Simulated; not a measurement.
# GePH (singlet): trial inputs and their diagnosis

3 inputs are run for GePH (singlet) as typed; the log has to tell whether the result can be used and what must change.

Method: the settings change from run to run; program: unnamed code, Gaussian basis.

12 further runs of the same task are left out: 1 for a known fault of the program, 2 that didn't finish, 9 set aside as unsound or not needed. Runs told in other sessions of the task aren't counted.

## 1. What is computed

The geometry is a PBE0/def2-TZVP stationary point (not a proven minimum). No spin-orbit coupling is included. The filled d shell of Ge may be among the frozen orbitals whatever the setting's name suggests.

3 atoms, charge 0, spin multiplicity 1.

Atoms are counted from 1 here; the program's logs count them from 0.

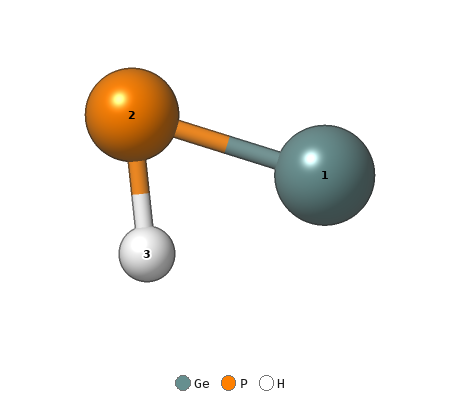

The structure; germanium teal, phosphorus orange, hydrogen white; atoms are numbered from 1 in the order of the file.

Coordinates:

```
atom    x (Å)     y (Å)     z (Å)
 Ge1  0.00000   0.00320   0.64459
  P2  0.00000  -0.05026  -1.48153
  H3  0.00000   1.31364  -0.92700
```

## 2. Try 1

in.yaml

```yaml
crystal:
  periodic: [false, false, false]
  atoms:
    - {symbol: Ge, position_ang: [0.000000, 0.003202, 0.644587]}
    - {symbol: P, position_ang: [0.000000, -0.050258, -1.481526]}
    - {symbol: H, position_ang: [0.000000, 1.313640, -0.927004]}
basis:
  gaussian: {orbitals: 6-31G}
correlation: {active_space: {window: {electrons: 2, orbitals: 2}}}
magnetization: {spin_polarized: true, initial_magnetization: 0}
```

Run with:

```sh
$ dft run in.yaml --threads 1 --pin off --events-out ev --progress --plain --max-ram 2393MiB
```

Standard output:

```text
Error: invalid value for `correlation.active_space`: it starts from restricted Hartree–Fock orbitals; set hamiltonian.xc: hf without magnetization.spin_polarized
```

Wall time 0.03 s (1 thread of Arm Neoverse V1, shared host).

What is wrong: The run was refused. An active space is asked on unrestricted orbitals. To mend it, drop spin_polarized: true.

## 3. Try 2

in.yaml

```yaml
crystal:
  periodic: [false, false, false]
  atoms:
    - {symbol: Ge, position_ang: [0.000000, 0.003202, 0.644587]}
    - {symbol: P, position_ang: [0.000000, -0.050258, -1.481526]}
    - {symbol: H, position_ang: [0.000000, 1.313640, -0.927004]}
basis:
  gaussian: {orbitals: "6-31G*"}
magnetization: {spin_polarized: false}
correlation: {method: ccsdt, electrons: outside_noble_gas}
nroots: 3
output: {forces: true}
```

The command is unchanged.

Standard output:

```text
Error: YAML parse error: error: line 11 column 1: unknown field `nroots`, expected one of crystal, accuracy, basis, kpoints, hamiltonian, magnetization, projection, total_charge, correlation, batch, efield, external_charges, scf, relax, neb, saddle, md, ramp, phonons, dielectric, real_time, elastic, magnetic_configurations, gw, evaluate, workflow, output, checkpoint, execution
  --> <input>:11:1
   |
 9 | magnetization: {spin_polarized: false}
10 | correlation: {method: ccsdt, electrons: outside_noble_gas}
11 | nroots: 3
   | ^ unknown field `nroots`, expected one of crystal, accuracy, basis, kpoints, hamiltonian, magnetization, projection, total_charge, correlation, batch, efield, external_charges, scf, relax, neb, saddle, md, ramp, phonons, dielectric, real_time, elastic, magnetic_configurations, gw, evaluate, workflow, output, checkpoint, execution
12 | output: {forces: true}
   |
```

Run time: 0.03 s. Hardware: 1 thread of Arm Neoverse V1, shared host.

What is wrong: The run was refused. The input holds a key that the program doesn't read here. To mend it, remove it or spell it as the reference does.

## 4. Try 3

in.yaml

```yaml
crystal:
  periodic: [false, false, false]
  atoms:
    - {symbol: Ge, position_ang: [0.000000, 0.003202, 0.644587]}
    - {symbol: P, position_ang: [0.000000, -0.050258, -1.481526]}
    - {symbol: H, position_ang: [0.000000, 1.313640, -0.927004]}
basis:
  gaussian: {orbitals: def2-TZVPP}
magnetization: {spin_polarized: false}
correlation: {method: ccsdtq, electrons: all}
```

Same command.

Standard output:

```text
Functional definition: HF
  name "HF"
  cite "Fock, Z. Phys. 61, 126 (1930) doi:10.1007/BF01340294"
  parent pbe
  exchange = exact_x
  correlation = 0
1246 factors; integrals over basis functions are off by at most 1.9e-7 eV
mean field evaluation 1: about -65759.5415 eV, gradient 1.5e1 eV
mean field evaluation 2: about -65759.6583 eV, gradient 1.5e1 eV
mean field evaluation 4: about -65760.7130 eV, gradient 2.2e0 eV
mean field evaluation 8: about -65760.7411 eV, gradient 2.7e-1 eV
mean field evaluation 16: about -65760.7422 eV, gradient 1.8e-6 eV
mean field -65760.74224014 eV, -2416.6627030931 hartree, gradient 1.8e-6 eV, S^2 0.000000; 0 other end points of the search recorded, 0 dependent functions left out; unrestricted orbitals would lower it
reference -65760.74224014 eV, -2416.6627030931 hartree; 24, 24 occupied and 80, 80 virtual orbitals, 1246 factors
Error: with its amplitudes the run needs 14284.26 GiB of memory by its plan, which may be too low or too high, and 2.33 GiB are given
refused for memory
```

It took 3.2 s on 1 thread of Arm Neoverse V1, shared host.

What is wrong: The run was refused for memory. The method is too large for the memory allowed. Fix: freeze cores, shrink the basis or take a lower level.

## 5. How the runs ended

```
try                     level          ended                                                     cause    time
  1         CASSCF(2,2)/6-31G        refused         an active space is asked on unrestricted orbitals  0.03 s
  2       CCSDT on RHF/6-31G*        refused  the input holds a key that the program doesn't read here  0.03 s
  3  CCSDTQ on RHF/def2-TZVPP  out of memory            the method is too large for the memory allowed   3.2 s
```

2 refused, 1 out of memory.
